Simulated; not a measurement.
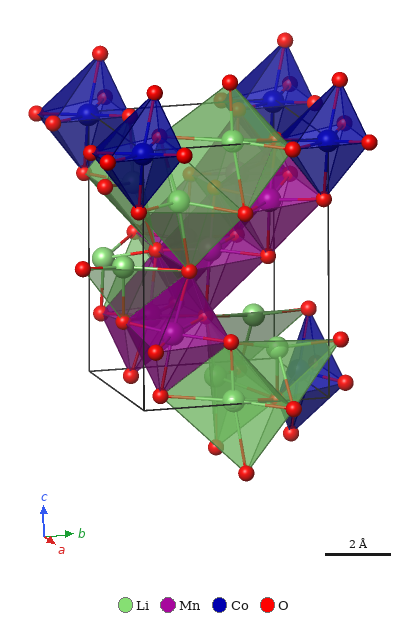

*The input geometry (polyhedral view of the cell of the calculation, seen slightly off an axis; polyhedra are completed across the faces of the cell). An atom can appear more than once, as a periodic image.*

## Molecular dynamics of Li4Mn3CoO8 (part 1 of 3)

Li4Mn3CoO8 (32 atoms in the cell), computed with DFT LDA, scalar-relativistic, plane waves, PAW, spin-polarised.

The structure derives from a Materials Project entry. It belongs to a series of runs on one base structure; here: dynamics from the last frame of the run before. Figures and captions count atoms from 1; the log counts them from 0 in places.

**Log**
```
Warning: md: disabling space-group detection — thermal motion breaks the input geometry's symmetry, so no spatial operation reduces the k-mesh or symmetrises the density; time reversal is kept, so that k and −k are solved as one point where they differ and the mesh holds both, and exact exchange and, on two spinor components, a DFT+U term hold to it where the run has them: on two components no moment then forms, and a state that bears one, which a typed moment (crystal.atoms[].spin; refused beside efield: under a hybrid functional) reaches, can lie lower, under hf by electronvolts; crystal.symmetry.detect: false (a key that needs symmetry detection or time reversal refuses this as the deck is read) with time_reversal: false beside it drops time reversal too
Engine: dft, x86_64-unknown-linux-gnu
Pseudopotentials: kind: paw
Pseudopotential: Li, paw, valence charge 3, recommended cutoff 420 eV (normal), Li.paw
Pseudopotential: Mn, paw, valence charge 15, recommended cutoff 420 eV (normal), Mn.paw
Pseudopotential: Co, paw, valence charge 17, recommended cutoff 420 eV (normal), Co.paw
Pseudopotential: O, paw, valence charge 6, recommended cutoff 420 eV (normal), O.paw
Functional definition: SPW92
  exchange = slater_x
  correlation = pw_c
Crystal: 32 atoms, lattice volume = 314.374 Å³
Basis set: ecut = 420 eV, 6151 PW (Γ)
Bands: 167, of which v1, the nominal top of the filled ones, is band 122 counted from 1 (121 counted from 0)
Symmetry: 1 space group operations
k-points: 8
Non-local potential: Li, projectors of the file, l = 0: 3, l = 1: 2, l = 2: 1
Non-local potential: Mn, projectors of the file, l = 0: 3, l = 1: 2, l = 2: 3, l = 3: 1
Non-local potential: Co, projectors of the file, l = 0: 3, l = 1: 2, l = 2: 3, l = 3: 1
Non-local potential: O, projectors of the file, l = 0: 2, l = 1: 2, l = 2: 1
PAW form: soft (Blöchl's): semilocal exchange-correlation on the pseudo side does not see the compensation charge
PAW frozen core: Mn, regenerated for the run's functional, and the local potential with it (the file was generated under x = pbe(κ = 0.804, μ = 0.2195149727645171), c = pbe(β = 0.06672455060314922))
PAW frozen core: Co, regenerated for the run's functional, and the local potential with it (the file was generated under x = pbe(κ = 0.804, μ = 0.2195149727645171), c = pbe(β = 0.06672455060314922))
PAW frozen core: O, regenerated for the run's functional, and the local potential with it (the file was generated under x = pbe(κ = 0.804, μ = 0.2195149727645171), c = pbe(β = 0.06672455060314922))
PAW one-centre angular grid: Li, 110 points (default); XC on 64 Gauss nodes
PAW one-centre angular grid: Mn, 590 points (default); XC on 64 Gauss nodes
PAW one-centre angular grid: Co, 590 points (default); XC on 64 Gauss nodes
PAW one-centre angular grid: O, 110 points (default); XC on 64 Gauss nodes
Initial density: superposition of atomic densities (chi_scale 0.1, normalization cell, long waves kept (reshape's long-wave potential 0.32 eV rms))
Starting moments: Σ|m| = 24.6 μB on 8 of 32 sites
Initial wavefunctions: pseudopotential atomic-orbital guess
Functional: x = slater, c = lda
SCF iter   1: F=—  HF=-43729.405697 eV  |F-HF|=—  |Δ(HF+E_count)|=         —  Δρ=3.45e-1 (↑1.50e-1 ↓3.45e-1)  dr2=8.26e2  dr2_m=3.75e1  M=9.274 μB ∫|m|=10.033 μB  β_m=0.30  ethr=3.10e-3  ⟨swp⟩=5.8  Hψ=9462  notcnv=0  defer=24
preconditioner: auto → Kerker (q_TF=auto, 2.615 Å⁻¹)  [metal: Δε(μ)=0.008 eV  Ē_g=11.341 eV  σ=0.050 eV  W_gap=0.04  n_scr=98 (ndim 8)  ℏωp=26.8 eV  f_vac=0.000  D(μ)=22.22/eV (n_scr^D=242)]
spin=Collinear: Kerker preconditioning applied to the charge; magnetization (m = ρ↑ − ρ↓) channel mixes plain (no charge-response kernel on spin).
SCF iter   2: F=—  HF=-43696.309589 eV  |F-HF|=—  |Δ(HF+E_count)|=    3.31e1  Δρ=1.50e-1 (↑1.50e-1 ↓1.30e-1)  dr2=2.60e2  dr2_m=4.32e0  M=17.795 μB ∫|m|=17.990 μB  β_m=0.30  ethr=3.10e-3  ⟨swp⟩=4.8  Hψ=6157  notcnv=0  defer=423
SCF iter   3: F=—  HF=-43683.814953 eV  |F-HF|=—  |Δ(HF+E_count)|=    1.25e1  Δρ=1.50e-1 (↑1.50e-1 ↓1.34e-1)  dr2=2.61e2  dr2_m=6.39e0  M=17.794 μB ∫|m|=18.075 μB  β_m=0.30  ethr=3.10e-3  ⟨swp⟩=3.8  Hψ=5796  notcnv=0  defer=403
SCF iter   4: F=—  HF=-43677.446453 eV  |F-HF|=—  |Δ(HF+E_count)|=    6.37e0  Δρ=7.19e-2 (↑5.06e-2 ↓7.19e-2)  dr2=2.89e1  dr2_m=4.13e0  M=20.410 μB ∫|m|=20.618 μB  β_m=0.30  ethr=3.10e-3  ⟨swp⟩=3.0  Hψ=5477  notcnv=0  defer=410
SCF iter   5: F=—  HF=-43677.695344 eV  |F-HF|=—  |Δ(HF+E_count)|=   2.49e-1  Δρ=9.16e-2 (↑6.55e-2 ↓9.16e-2)  dr2=6.83e1  dr2_m=2.88e0  M=19.277 μB ∫|m|=19.533 μB  β_m=0.30  ethr=3.10e-3  ⟨swp⟩=3.1  Hψ=4854  notcnv=0  defer=394
SCF iter   6: F=—  HF=-43678.434825 eV  |F-HF|=—  |Δ(HF+E_count)|=   7.39e-1  Δρ=5.29e-2 (↑5.29e-2 ↓5.20e-2)  dr2=3.84e1  dr2_m=1.33e0  M=18.753 μB ∫|m|=19.037 μB  β_m=0.30  ethr=3.10e-3  ⟨swp⟩=3.8  Hψ=6557  notcnv=0  defer=388
SCF iter   7: F=—  HF=-43677.604887 eV  |F-HF|=—  |Δ(HF+E_count)|=   8.30e-1  Δρ=4.63e-2 (↑4.63e-2 ↓3.17e-2)  dr2=1.30e1  dr2_m=1.93e0  M=20.294 μB ∫|m|=20.531 μB  β_m=0.30  ethr=3.10e-3  ⟨swp⟩=2.2  Hψ=2984  notcnv=0  defer=392
SCF iter   8: F=—  HF=-43676.933583 eV  |F-HF|=—  |Δ(HF+E_count)|=   6.71e-1  Δρ=3.37e-2 (↑3.37e-2 ↓2.52e-2)  dr2=5.26e0  dr2_m=1.75e0  M=21.236 μB ∫|m|=21.455 μB  β_m=0.30  ethr=3.10e-3  ⟨swp⟩=3.2  Hψ=3874  notcnv=0  defer=386
SCF iter   9: F=—  HF=-43676.914425 eV  |F-HF|=—  |Δ(HF+E_count)|=   1.92e-2  Δρ=2.88e-2 (↑2.56e-2 ↓2.88e-2)  dr2=8.81e-1  dr2_m=1.91e0  M=22.489 μB ∫|m|=22.658 μB  β_m=0.30  ethr=2.16e-3  ⟨swp⟩=2.7  Hψ=3165  notcnv=0  defer=379
SCF iter  10: F=—  HF=-43677.011409 eV  |F-HF|=—  |Δ(HF+E_count)|=   9.70e-2  Δρ=2.24e-2 (↑2.24e-2 ↓2.23e-2)  dr2=4.24e-1  dr2_m=1.30e0  M=22.661 μB ∫|m|=22.848 μB  β_m=0.30  ethr=3.61e-4  ⟨swp⟩=2.9  Hψ=3284  notcnv=0  defer=379
SCF iter  11: F=—  HF=-43677.085064 eV  |F-HF|=—  |Δ(HF+E_count)|=   7.37e-2  Δρ=1.90e-2 (↑1.90e-2 ↓1.75e-2)  dr2=4.33e-1  dr2_m=8.54e-1  M=22.947 μB ∫|m|=23.141 μB  β_m=0.30  ethr=1.74e-4  ⟨swp⟩=2.5  Hψ=3227  notcnv=0  defer=379
SCF iter  12: F=—  HF=-43677.119627 eV  |F-HF|=—  |Δ(HF+E_count)|=   3.46e-2  Δρ=1.46e-2 (↑1.46e-2 ↓1.30e-2)  dr2=1.36e-1  dr2_m=5.27e-1  M=22.995 μB ∫|m|=23.204 μB  β_m=0.30  ethr=1.74e-4  ⟨swp⟩=3.2  Hψ=3098  notcnv=0  defer=375
Mixer restart at iter 12: flushing history
spin-set hold released at iteration 12 (site moments contracting): the magnetisation degrees of freedom join the quasi-Newton model from the next iteration; the mixer history was flushed
SCF iter  13: F=—  HF=-43677.168585 eV  |F-HF|=—  |Δ(HF+E_count)|=   4.90e-2  Δρ=1.11e-2 (↑1.04e-2 ↓1.11e-2)  dr2=8.74e-2  dr2_m=3.19e-1  M=23.052 μB ∫|m|=23.277 μB  β_m=0.65  ethr=5.56e-5  ⟨swp⟩=2.6  Hψ=3286  notcnv=0  defer=375
SCF iter  14: F=—  HF=-43677.294249 eV  |F-HF|=—  |Δ(HF+E_count)|=   1.26e-1  Δρ=1.24e-2 (↑1.24e-2 ↓1.00e-2)  dr2=1.13e0  dr2_m=1.27e-1  M=23.371 μB ∫|m|=23.602 μB  β_m=0.49  ethr=3.58e-5  ⟨swp⟩=3.7  Hψ=4817  notcnv=0  defer=375  recentre
SCF iter  15: F=—  HF=-43677.316970 eV  |F-HF|=—  |Δ(HF+E_count)|=   2.27e-2  Δρ=1.22e-2 (↑1.18e-2 ↓1.22e-2)  dr2=1.52e0  dr2_m=4.78e-2  M=23.215 μB ∫|m|=23.484 μB  β_m=0.42  ethr=3.58e-5  ⟨swp⟩=2.9  Hψ=5215  notcnv=0  defer=377
SCF iter  16: F=—  HF=-43677.242290 eV  |F-HF|=—  |Δ(HF+E_count)|=   7.47e-2  Δρ=2.06e-3 (↑2.06e-3 ↓1.98e-3)  dr2=3.37e-2  dr2_m=5.08e-3  M=23.371 μB ∫|m|=23.648 μB  β_m=0.49  ethr=3.58e-5  ⟨swp⟩=2.9  Hψ=4967  notcnv=0  defer=377
SCF iter  17: F=—  HF=-43677.242308 eV  |F-HF|=—  |Δ(HF+E_count)|=   1.82e-5  Δρ=1.61e-3 (↑1.36e-3 ↓1.61e-3)  dr2=3.42e-2  dr2_m=2.74e-3  M=23.396 μB ∫|m|=23.673 μB  β_m=0.54  ethr=1.38e-5  ⟨swp⟩=2.4  Hψ=3213  notcnv=0  defer=373
SCF iter  18: F=—  HF=-43677.241412 eV  |F-HF|=—  |Δ(HF+E_count)|=   8.96e-4  Δρ=1.32e-3 (↑1.32e-3 ↓1.13e-3)  dr2=1.67e-2  dr2_m=8.03e-4  M=23.309 μB ∫|m|=23.592 μB  β_m=0.52  ethr=1.38e-5  ⟨swp⟩=2.5  Hψ=2628  notcnv=0  defer=373
SCF iter  19: F=—  HF=-43677.240376 eV  |F-HF|=—  |Δ(HF+E_count)|=   1.04e-3  Δρ=6.73e-4 (↑6.73e-4 ↓6.00e-4)  dr2=7.43e-3  dr2_m=3.18e-4  M=23.328 μB ∫|m|=23.611 μB  β_m=0.48  ethr=6.84e-6  ⟨swp⟩=2.5  Hψ=3087  notcnv=0  defer=373
SCF iter  20: F=—  HF=-43677.239691 eV  |F-HF|=—  |Δ(HF+E_count)|=   6.85e-4  Δρ=4.11e-4 (↑3.59e-4 ↓4.11e-4)  dr2=2.66e-3  dr2_m=1.41e-4  M=23.319 μB ∫|m|=23.604 μB  β_m=0.69  ethr=3.05e-6  ⟨swp⟩=1.6  Hψ=2361  notcnv=0  defer=373
SCF iter  21: F=—  HF=-43677.239550 eV  |F-HF|=—  |Δ(HF+E_count)|=   1.41e-4  Δρ=4.81e-4 (↑4.81e-4 ↓3.28e-4)  dr2=2.68e-3  dr2_m=5.66e-5  M=23.322 μB ∫|m|=23.606 μB  β_m=0.56  ethr=1.09e-6  ⟨swp⟩=2.2  Hψ=4214  notcnv=0  defer=373
SCF iter  22: F=—  HF=-43677.239319 eV  |F-HF|=—  |Δ(HF+E_count)|=   2.31e-4  Δρ=3.93e-4 (↑3.64e-4 ↓3.93e-4)  dr2=1.65e-3  dr2_m=3.39e-5  M=23.309 μB ∫|m|=23.594 μB  β_m=0.48  ethr=1.09e-6  ⟨swp⟩=2.2  Hψ=4077  notcnv=0  defer=373
SCF iter  23: F=—  HF=-43677.239297 eV  |F-HF|=—  |Δ(HF+E_count)|=   2.28e-5  Δρ=3.62e-4 (↑3.62e-4 ↓3.40e-4)  dr2=1.87e-3  dr2_m=1.66e-5  M=23.321 μB ∫|m|=23.604 μB  β_m=0.36  ethr=6.76e-7  ⟨swp⟩=2.0  Hψ=2770  notcnv=0  defer=373
SCF iter  24: F=—  HF=-43677.239188 eV  |F-HF|=—  |Δ(HF+E_count)|=   1.08e-4  Δρ=1.51e-4 (↑1.51e-4 ↓1.45e-4)  dr2=4.05e-4  dr2_m=4.92e-6  M=23.315 μB ∫|m|=23.599 μB  β_m=0.42  ethr=6.76e-7  ⟨swp⟩=1.0  Hψ=2297  notcnv=0  defer=373
[...]
  greatest PAW one-centre occupation: 1.003 electrons in one spin orbital (limit 2), on the Mn atom at site 4 (counted from 0), in its partial waves of l = 1
md step     0: t =     0.00 fs  T =  1560.0 K  F+E_penalty+E_count = -43677.23890436 eV  E_kin = 6.251014 eV  conserved = -43670.98789081 eV  (35 SCF iters)
Initial density: handed on by an earlier stage of this run
Starting moments: Σ|m| = 24.6 μB on 8 of 32 sites; this step starts from the density that it was given
Initial wavefunctions: those handed on with the density
preconditioner: auto → Kerker (q_TF=auto, 2.615 Å⁻¹)  [metal: Δε(μ)=0.016 eV  Ē_g=11.324 eV  σ=0.050 eV  W_gap=0.08  n_scr=98 (ndim 8)  ℏωp=26.8 eV  f_vac=0.072  D(μ)=6.69/eV (n_scr^D=36)]
spin=Collinear: Kerker preconditioning applied to the charge; magnetization (m = ρ↑ − ρ↓) channel mixes plain (no charge-response kernel on spin).
md step     1: t =     1.00 fs  T =  1570.8 K  F+E_penalty+E_count = -43677.28229513 eV  E_kin = 6.294427 eV  conserved = -43670.98786678 eV  (19 SCF iters)
[... from here on the SCF iterations and repeated set-up lines of each step are left out, up to the last step ...]
md step     2: t =     2.00 fs  T =  1577.6 K  F+E_penalty+E_count = -43677.30929144 eV  E_kin = 6.321509 eV  conserved = -43670.98777211 eV  (20 SCF iters)
md step     3: t =     3.00 fs  T =  1580.4 K  F+E_penalty+E_count = -43677.32048424 eV  E_kin = 6.332808 eV  conserved = -43670.98764206 eV  (20 SCF iters)
md step     4: t =     4.00 fs  T =  1579.6 K  F+E_penalty+E_count = -43677.31709982 eV  E_kin = 6.329521 eV  conserved = -43670.98750493 eV  (20 SCF iters)
md step     5: t =     5.00 fs  T =  1575.5 K  F+E_penalty+E_count = -43677.30057295 eV  E_kin = 6.313063 eV  conserved = -43670.98738131 eV  (21 SCF iters)
md step     6: t =     6.00 fs  T =  1568.4 K  F+E_penalty+E_count = -43677.27223742 eV  E_kin = 6.284758 eV  conserved = -43670.98728349 eV  (20 SCF iters)
md step     7: t =     7.00 fs  T =  1558.7 K  F+E_penalty+E_count = -43677.23314330 eV  E_kin = 6.245658 eV  conserved = -43670.98721668 eV  (21 SCF iters)
md step     8: t =     8.00 fs  T =  1546.4 K  F+E_penalty+E_count = -43677.18400005 eV  E_kin = 6.196480 eV  conserved = -43670.98717944 eV  (21 SCF iters)
md step     9: t =     9.00 fs  T =  1531.7 K  F+E_penalty+E_count = -43677.12527662 eV  E_kin = 6.137726 eV  conserved = -43670.98715014 eV  (22 SCF iters)
md step    10: t =    10.00 fs  T =  1514.8 K  F+E_penalty+E_count = -43677.05749503 eV  E_kin = 6.069971 eV  conserved = -43670.98708696 eV  (22 SCF iters)
md step    11: t =    11.00 fs  T =  1495.9 K  F+E_penalty+E_count = -43676.98169556 eV  E_kin = 5.994307 eV  conserved = -43670.98694941 eV  (23 SCF iters)
md step    12: t =    12.00 fs  T =  1475.6 K  F+E_penalty+E_count = -43676.89998346 eV  E_kin = 5.912887 eV  conserved = -43670.98670498 eV  (24 SCF iters)
md step    13: t =    13.00 fs  T =  1454.8 K  F+E_penalty+E_count = -43676.81604126 eV  E_kin = 5.829435 eV  conserved = -43670.98632483 eV  (23 SCF iters)
md step    14: t =    14.00 fs  T =  1434.9 K  F+E_penalty+E_count = -43676.73556383 eV  E_kin = 5.749731 eV  conserved = -43670.98573897 eV  (29 SCF iters)
md step    15: t =    15.00 fs  T =  1418.9 K  F+E_penalty+E_count = -43676.66841605 eV  E_kin = 5.685517 eV  conserved = -43670.98308142 eV  (75 SCF iters)
md step    16: t =    16.00 fs  T =  1408.5 K  F+E_penalty+E_count = -43676.62688011 eV  E_kin = 5.644075 eV  conserved = -43670.98336416 eV  (26 SCF iters)
md step    17: t =    17.00 fs  T =  1403.9 K  F+E_penalty+E_count = -43676.60775320 eV  E_kin = 5.625653 eV  conserved = -43670.98314347 eV  (30 SCF iters)
md step    18: t =    18.00 fs  T =  1405.7 K  F+E_penalty+E_count = -43676.61421427 eV  E_kin = 5.632834 eV  conserved = -43670.98302025 eV  (29 SCF iters)
md step    19: t =    19.00 fs  T =  1414.3 K  F+E_penalty+E_count = -43676.64797752 eV  E_kin = 5.667255 eV  conserved = -43670.98307295 eV  (30 SCF iters)
md step    20: t =    20.00 fs  T =  1429.4 K  F+E_penalty+E_count = -43676.70795022 eV  E_kin = 5.727806 eV  conserved = -43670.98331952 eV  (27 SCF iters)
md step    21: t =    21.00 fs  T =  1450.1 K  F+E_penalty+E_count = -43676.79014084 eV  E_kin = 5.810535 eV  conserved = -43670.98371456 eV  (27 SCF iters)
md step    22: t =    22.00 fs  T =  1474.7 K  F+E_penalty+E_count = -43676.88827480 eV  E_kin = 5.909226 eV  conserved = -43670.98418913 eV  (27 SCF iters)
md step    23: t =    23.00 fs  T =  1501.4 K  F+E_penalty+E_count = -43676.99480590 eV  E_kin = 6.016400 eV  conserved = -43670.98466312 eV  (26 SCF iters)
md step    24: t =    24.00 fs  T =  1528.4 K  F+E_penalty+E_count = -43677.10205451 eV  E_kin = 6.124436 eV  conserved = -43670.98506207 eV  (26 SCF iters)
md step    25: t =    25.00 fs  T =  1553.9 K  F+E_penalty+E_count = -43677.20326484 eV  E_kin = 6.226597 eV  conserved = -43670.98534520 eV  (27 SCF iters)
md step    26: t =    26.00 fs  T =  1576.7 K  F+E_penalty+E_count = -43677.29342692 eV  E_kin = 6.317884 eV  conserved = -43670.98548191 eV  (26 SCF iters)
md step    27: t =    27.00 fs  T =  1596.1 K  F+E_penalty+E_count = -43677.36976653 eV  E_kin = 6.395515 eV  conserved = -43670.98545957 eV  (25 SCF iters)
md step    28: t =    28.00 fs  T =  1611.9 K  F+E_penalty+E_count = -43677.43186758 eV  E_kin = 6.459039 eV  conserved = -43670.98529401 eV  (25 SCF iters)
md step    29: t =    29.00 fs  T =  1649.2 K  F+E_penalty+E_count = -43677.58012871 eV  E_kin = 6.608512 eV  conserved = -43670.98531233 eV  (119 SCF iters)
md step    30: t =    30.00 fs  T =  1662.7 K  F+E_penalty+E_count = -43677.63255700 eV  E_kin = 6.662426 eV  conserved = -43670.98502202 eV  (28 SCF iters)
md step    31: t =    31.00 fs  T =  1673.9 K  F+E_penalty+E_count = -43677.67616361 eV  E_kin = 6.707452 eV  conserved = -43670.98472195 eV  (27 SCF iters)
md step    32: t =    32.00 fs  T =  1683.8 K  F+E_penalty+E_count = -43677.71464548 eV  E_kin = 6.747215 eV  conserved = -43670.98447321 eV  (24 SCF iters)
md step    33: t =    33.00 fs  T =  1693.2 K  F+E_penalty+E_count = -43677.75105826 eV  E_kin = 6.784726 eV  conserved = -43670.98430939 eV  (26 SCF iters)
md step    34: t =    34.00 fs  T =  1702.5 K  F+E_penalty+E_count = -43677.78730221 eV  E_kin = 6.821871 eV  conserved = -43670.98423482 eV  (26 SCF iters)
md step    35: t =    35.00 fs  T =  1711.8 K  F+E_penalty+E_count = -43677.82393505 eV  E_kin = 6.859210 eV  conserved = -43670.98423723 eV  (27 SCF iters)
md step    36: t =    36.00 fs  T =  1721.0 K  F+E_penalty+E_count = -43677.86029299 eV  E_kin = 6.896082 eV  conserved = -43670.98430322 eV  (29 SCF iters)
md step    37: t =    37.00 fs  T =  1729.7 K  F+E_penalty+E_count = -43677.89482010 eV  E_kin = 6.930944 eV  conserved = -43670.98441151 eV  (25 SCF iters)
md step    38: t =    38.00 fs  T =  1737.4 K  F+E_penalty+E_count = -43677.92547406 eV  E_kin = 6.961776 eV  conserved = -43670.98452992 eV  (24 SCF iters)
md step    39: t =    39.00 fs  T =  1743.5 K  F+E_penalty+E_count = -43677.95009886 eV  E_kin = 6.986429 eV  conserved = -43670.98464037 eV  (27 SCF iters)
md step    40: t =    40.00 fs  T =  1747.6 K  F+E_penalty+E_count = -43677.96670742 eV  E_kin = 7.002917 eV  conserved = -43670.98473692 eV  (25 SCF iters)
md step    41: t =    41.00 fs  T =  1749.3 K  F+E_penalty+E_count = -43677.97366785 eV  E_kin = 7.009612 eV  conserved = -43670.98480937 eV  (26 SCF iters)
md step    42: t =    42.00 fs  T =  1748.3 K  F+E_penalty+E_count = -43677.96981654 eV  E_kin = 7.005356 eV  conserved = -43670.98484952 eV  (24 SCF iters)
md step    43: t =    43.00 fs  T =  1744.3 K  F+E_penalty+E_count = -43677.95453430 eV  E_kin = 6.989529 eV  conserved = -43670.98486008 eV  (26 SCF iters)
md step    44: t =    44.00 fs  T =  1737.5 K  F+E_penalty+E_count = -43677.92781005 eV  E_kin = 6.962131 eV  conserved = -43670.98483417 eV  (25 SCF iters)
md step    45: t =    45.00 fs  T =  1727.9 K  F+E_penalty+E_count = -43677.89029429 eV  E_kin = 6.923824 eV  conserved = -43670.98476802 eV  (26 SCF iters)
md step    46: t =    46.00 fs  T =  1716.0 K  F+E_penalty+E_count = -43677.84331969 eV  E_kin = 6.875947 eV  conserved = -43670.98466550 eV  (25 SCF iters)
md step    47: t =    47.00 fs  T =  1702.1 K  F+E_penalty+E_count = -43677.78883073 eV  E_kin = 6.820444 eV  conserved = -43670.98453943 eV  (21 SCF iters)
md step    48: t =    48.00 fs  T =  1686.9 K  F+E_penalty+E_count = -43677.72919374 eV  E_kin = 6.759681 eV  conserved = -43670.98440587 eV  (23 SCF iters)
md step    49: t =    49.00 fs  T =  1671.1 K  F+E_penalty+E_count = -43677.66688546 eV  E_kin = 6.696120 eV  conserved = -43670.98429468 eV  (21 SCF iters)
md step    50: t =    50.00 fs  T =  1655.1 K  F+E_penalty+E_count = -43677.60410929 eV  E_kin = 6.631947 eV  conserved = -43670.98423797 eV  (20 SCF iters)
md step    51: t =    51.00 fs  T =  1639.3 K  F+E_penalty+E_count = -43677.54241098 eV  E_kin = 6.568710 eV  conserved = -43670.98424916 eV  (22 SCF iters)
md step    52: t =    52.00 fs  T =  1623.9 K  F+E_penalty+E_count = -43677.48238366 eV  E_kin = 6.507002 eV  conserved = -43670.98434113 eV  (22 SCF iters)
md step    53: t =    53.00 fs  T =  1608.8 K  F+E_penalty+E_count = -43677.42355005 eV  E_kin = 6.446366 eV  conserved = -43670.98450727 eV  (22 SCF iters)
md step    54: t =    54.00 fs  T =  1593.5 K  F+E_penalty+E_count = -43677.36448554 eV  E_kin = 6.385418 eV  conserved = -43670.98472120 eV  (22 SCF iters)
md step    55: t =    55.00 fs  T =  1577.8 K  F+E_penalty+E_count = -43677.30320020 eV  E_kin = 6.322221 eV  conserved = -43670.98494148 eV  (22 SCF iters)
md step    56: t =    56.00 fs  T =  1561.0 K  F+E_penalty+E_count = -43677.23773664 eV  E_kin = 6.254883 eV  conserved = -43670.98511772 eV  (23 SCF iters)
preconditioner: auto → Kerker (q_TF=auto, 2.615 Å⁻¹)  [metal: Δε(μ)=0.046 eV  Ē_g=11.304 eV  σ=0.050 eV  W_gap=0.22  n_scr=98 (ndim 8)  ℏωp=26.8 eV  f_vac=0.047  D(μ)=16.14/eV (n_scr^D=134)]
spin=Collinear: Kerker preconditioning applied to the charge; magnetization (m = ρ↑ − ρ↓) channel mixes plain (no charge-response kernel on spin).
the starting moments were not kept: 1 of 8 ended reversed and 7 kept their direction, counting a site from 0.1 of the cell's largest site moment. The largest reversed, site 7 (counted from 0, in the order of the report's site_moments_mub), started with +1.8 μB and closes at -2.1e0 μB in its sphere.
md step    57: t =    57.00 fs  T =  1542.8 K  F+E_penalty+E_count = -43677.16685268 eV  E_kin = 6.182217 eV  conserved = -43670.98520925 eV  (22 SCF iters)
```

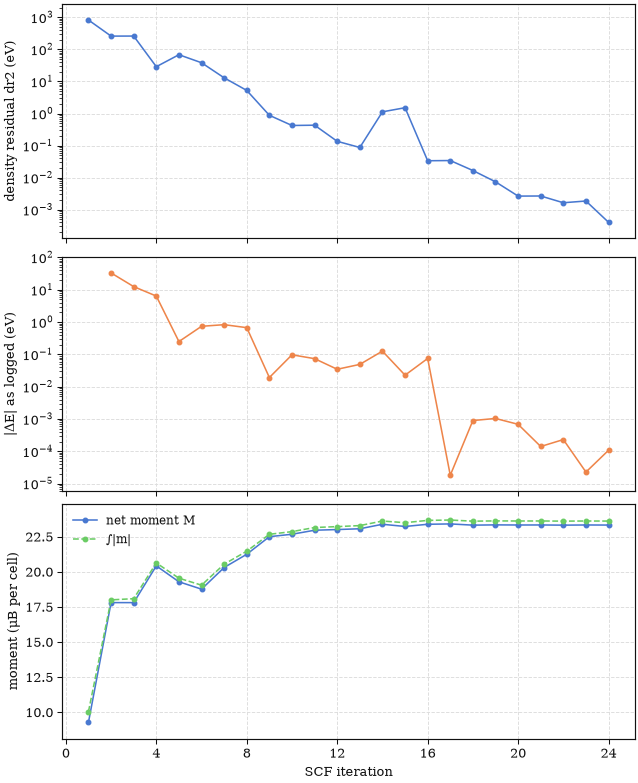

*Convergence of the self-consistent field: density residual dr2, size of the energy change and magnetic moment against the SCF iteration.*

The residual falls unevenly and jumps up by a factor of two or more 2 times on the way down. The net moment goes from 9.3 to 23.3 μB per cell.

The LDA dynamics run behind this (32 atoms in its input) took 57 min (wall time) on 4 threads of Intel Xeon Platinum 8488C (Sapphire Rapids), with a peak memory of 3.1 GiB. The command was `dft run input.yaml --threads 4 --pin off --max-ram 10240MiB --backend cpu --events-out ev --progress --plain --runs-dir out`. The host was shared with other jobs. The program was a development build.
